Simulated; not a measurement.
# Migration path: V_H in MgH₂

An H vacancy in MgH₂ (P4₂/mnm), in a supercell of 216 atoms with charge +1. A path for an H atom between two relaxed sites was found by the nudged elastic band method with three images, the highest of which climbs to the saddle (PBEsol). Points are images; the line only guides the eye.

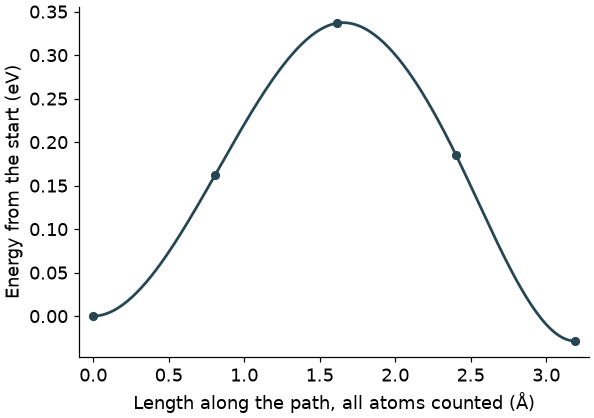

The barrier is 0.34 eV forwards and 0.37 eV back; the end lies 0.03 eV below the start. At the highest image the moving H atom is 1.87 Å from its nearest neighbour, a Mg atom, against 1.92 Å at the start. With an assumed attempt frequency of 10¹³ per second, that means about 5.8 × 10⁸ hops per second at 400 K. Charged cells stand in a uniform background.

Values given without a source come from calculations.

The run (nudged elastic band, PBEsol, Mg72H143, 215 atoms, charge +1, k-mesh 1×1×1, cutoff 420 eV) took 17 s on 1 × NVIDIA GB200 (shared by up to 2 runs) with 32 threads of Arm Neoverse V2, shared host.
